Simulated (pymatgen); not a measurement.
# Reading strain from powder lines: Ti₃FeS₆

Ti₃FeS₆ in the trigonal space group R3̄, with a = 5.967 Å and c = 17.128 Å (computed by DFT). Kinematic patterns for X-rays of 0.4959 Å, computed for this cell and for copies with all axes scaled by −2.0 % and +2.0 %.

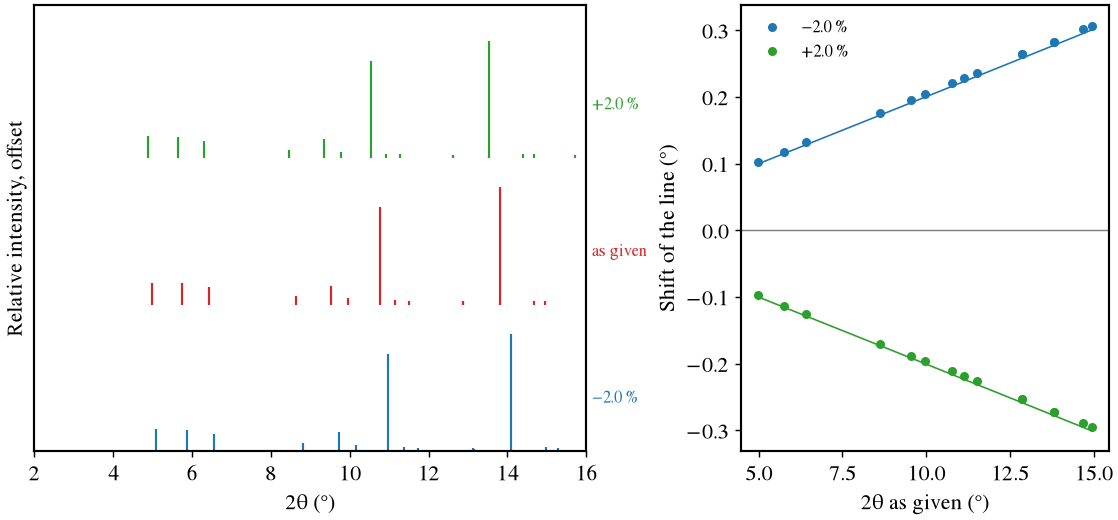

When every axis shrinks by 2.0 %, (003) at 4.98° moves by 0.10° and (122) at 14.96° by 0.31°. Differentiating Bragg's law gives Δ(2θ) = −2 tan θ · Δd/d (the curves on the right), so the same strain shifts lines at high angles most. That's why lattice constants are best taken from them. The structure is taken as given: this run doesn't tell whether it is the form that the compound takes at room conditions.

Run times and hardware (pymatgen, X-ray powder pattern, Ti3FeS6): 3 runs, 1.1 to 1.2 s each, on 1 thread of AMD EPYC 9R45 (Zen 5), shared host.
